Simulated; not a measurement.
# How BaTiO₃ absorbs light

BaTiO₃ (space group P4mm, No. 99), with a = 3.956 Å and c = 4.045 Å. The program computed the response with PBEsol, for independent particles, on a mesh of 8 × 8 × 8 k-points with the bands interpolated in between, with Gaussian lines of 0.17 eV full width. The curve follows from the dielectric function for the field across the optic axis.

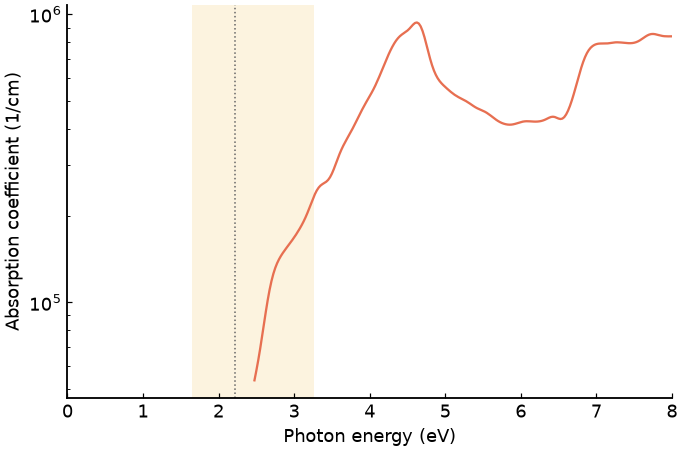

The dotted line marks the smallest vertical gap, 2.22 eV. The absorption curve is drawn from 2.5 eV on, since nearer the gap the width of the lines shapes it. At 3.5 eV the coefficient is 280000 per cm, so the intensity falls to 1/e within 35.7 nm. Visible light is shaded.

The attraction between electron and hole is left out; it would move strength to lower energies. Local fields are left out too. The smallest gap of all, 1.85 eV, is indirect; the weak absorption that sets in there needs phonons and is missing here. PBEsol as a rule gives too small gaps, so direct absorption probably starts at a higher energy in the real crystal.

The run (SCF, optical response and bands, PBEsol, BaTiO3, 5 atoms, k-mesh 6×6×6, cutoff 420 eV, dense mesh 8×8×8) took 63 s on 4 threads of Intel Xeon at 2.50GHz (Skylake/Cascade Lake), shared host.
